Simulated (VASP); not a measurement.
# TiS₂: electron bands, by element

TiS₂ (space group P3̄m1, No. 164), a = 3.412 Å and c = 5.695 Å. A TB-mBJ calculation by VASP (a plane-wave cutoff of 350 eV and 9 × 9 × 4 k-points). The size of the dots shows how much of each state lies on each element, as shares of the weight projected on atoms.

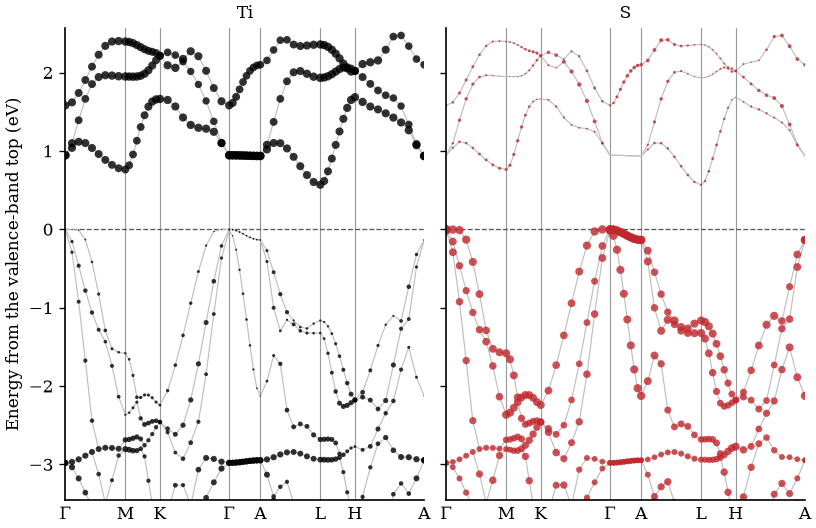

At the valence-band top, at Γ, 97 % of the weight lies on S and 3 % on Ti. At the conduction-band bottom, at L, 93 % of the weight lies on Ti and 7 % on S. On the lines shown, the highest filled state is at Γ, the lowest empty one at L. The gap between them is 0.57 eV and indirect; the smallest vertical gap is 0.94 eV, at Γ.

Run time: 60 s on 4 MPI ranks of Intel Xeon Platinum 8259CL at 2.50GHz (Skylake/Cascade Lake), shared host (VASP, SCF and bands, TB-mBJ, TiS2, 3 atoms, k-mesh 9×9×4, cutoff 350 eV).
